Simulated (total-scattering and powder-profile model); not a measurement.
# Peak widths in the powder pattern of Sr₂LiFe₂N₃: size and strain

Sr₂LiFe₂N₃, monoclinic, space group C2/c (No. 15), a = 6.539 Å, b = 11.257 Å, c = 6.551 Å and β = 92.2° (computed by DFT). The lines were simulated for Cu Kα₁ radiation with everything equal but the crystallites: large ones, ones of 20 nm and 12 nm, and ones with a microstrain of 0.2 %. The left panel shows the shape that the simulation gives one line, without its neighbours; the right one shows the widths of all lines.

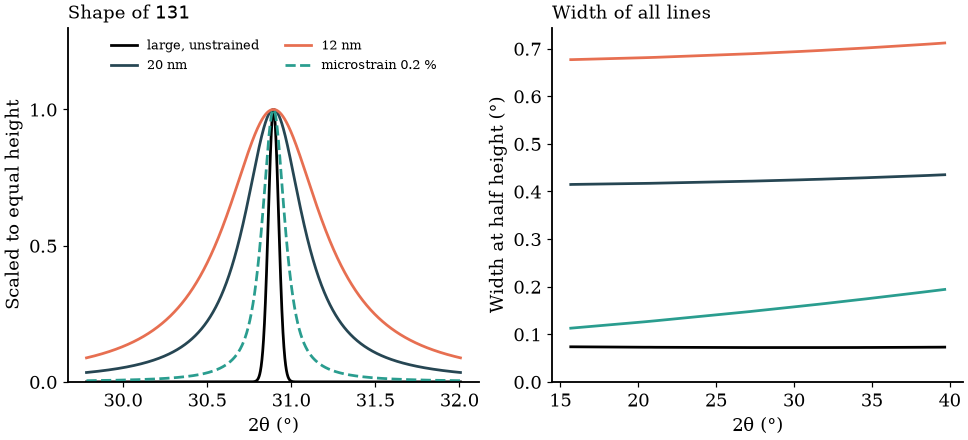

(131) at 30.9° is 0.072° wide for large, unstrained crystallites, which is the instrument's share, and 0.695° for crystallites of 12 nm. Scherrer's formula D = 0.9λ/(β cos θ), with the difference of 0.623° as β, gives 13.2 nm against the 12 nm put in; the two widths don't simply add, since the instrument's part is Gaussian and that of the size Lorentzian. Microstrain, a spread of the lattice constants, broadens lines by 4ε tan θ and so acts most at high angles (0.113° to 0.194° wide over this range at 0.2 %), while the size broadens them by 1/cos θ, nearly evenly at low angles. That difference tells the two apart. The structure is taken as given: this run doesn't tell whether it is the form that the compound takes at room conditions.
